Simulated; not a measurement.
# How the lattice of LuBi takes up heat

LuBi, cubic, space group Fm3̄m (No. 225), with a = 6.061 Å. The phonons behind the curve were computed with LDA by linear response on a 4 × 4 × 4 mesh of wavevectors (a plane-wave cutoff of 420 eV and 16 × 16 × 16 k-points), at the computed lattice constants.

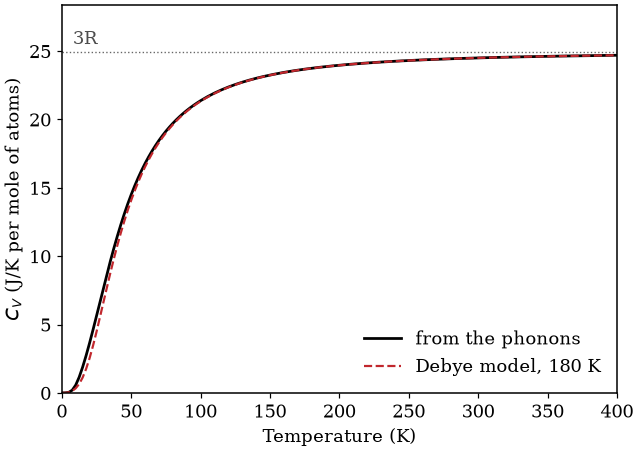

At 300 K the heat capacity is 24.5 J/K per mole of atoms, 98 % of the classical 3R = 24.9. Half of 3R is reached at 43 K and 90 % at 122 K. The highest phonon frequency is 134 cm⁻¹, which corresponds to 193 K: far below that temperature the stiffest modes are hardly excited. The dashed line is a Debye model with 180 K, taken from the second moment of the spectrum. It departs most near 22 K, where it is 1.2 J/K lower than the sum over the computed modes. The calculation is harmonic and at constant volume, so a measured heat capacity at constant pressure lies somewhat higher at high temperature.

The run says nothing on whether this crystal structure is the stable one.

Measured cost: 79 min on 4 threads of AMD EPYC (Zen 3), shared host (DFPT phonons, LDA, LuBi, 2 atoms, k-mesh 16×16×16, cutoff 420 eV, q-mesh 4×4×4).
